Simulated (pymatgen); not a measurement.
# Simulated neutron powder pattern of LaS

LaS, cubic, space group Fm3̄m (No. 225), with a = 5.854 Å. What is shown is a simulation from the crystal structure: neutrons of 1.5402 Å, from 0° to 80°, kinematic theory, the atoms at rest. Lines under 1 % of the strongest are left out.

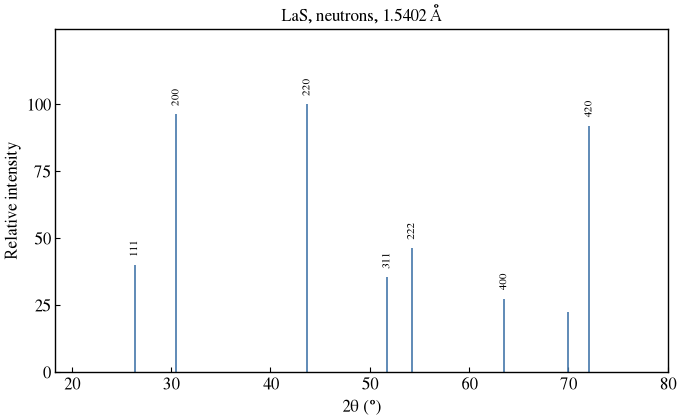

The strongest line is (220) at 2θ = 43.69°, which by Bragg's law belongs to a spacing of 2.070 Å. The next strongest, (200) at 30.51°, reaches 96 % of it. In a cubic cell a = d√(h² + k² + l²); (111) at 26.34° has d = 3.3798 Å and so gives a = 3.3798 × √3 = 5.854 Å. (220) gathers 12 equivalent planes, which helps it to its height in a powder.

| 2θ (°) | d (Å) | hkl | planes | relative intensity |
| --- | --- | --- | --- | --- |
| 26.34 | 3.380 | 111 | 8 | 40 |
| 30.51 | 2.927 | 200 | 6 | 96 |
| 43.69 | 2.070 | 220 | 12 | 100 |
| 51.74 | 1.765 | 311 | 24 | 36 |
| 54.22 | 1.690 | 222 | 8 | 46 |
| 63.50 | 1.464 | 400 | 6 | 27 |
| 69.98 | 1.343 | 331 | 24 | 23 |
| 72.08 | 1.309 | 420 | 24 | 92 |

The run (pymatgen, neutron powder pattern, LaS) took 3.8 s on 1 thread of Arm Neoverse N1, shared host.
